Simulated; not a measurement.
# Electron bands of CaIn

A slab with the composition CaIn, 13.3 Å thick, a = 3.843 Å in the plane. These bands were computed with r²SCAN and spin–orbit coupling (a plane-wave cutoff of 500 eV and 10 × 10 × 1 k-points). Zero is the Fermi level.

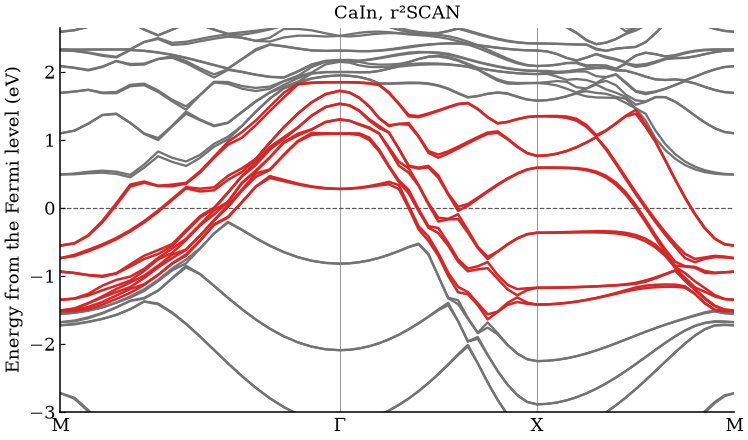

12 bands cross the Fermi level on these lines, so there is no gap. The lowest of them runs from −1.64 eV between X and Γ (about 25 % of the way from X) to 0.44 eV between Γ and M (about 25 % of the way from Γ). Another, higher up, runs from −1.57 eV between X and Γ (about 25 % of the way from X) to 0.46 eV between Γ and M (about 25 % of the way from Γ).

Run time: 20 min on 4 threads of AMD EPYC 7R43 (Zen 3), shared host (SCF and bands, r2SCAN, spin-orbit, CaIn, 8 atoms, k-mesh 10×10×1, cutoff 500 eV).
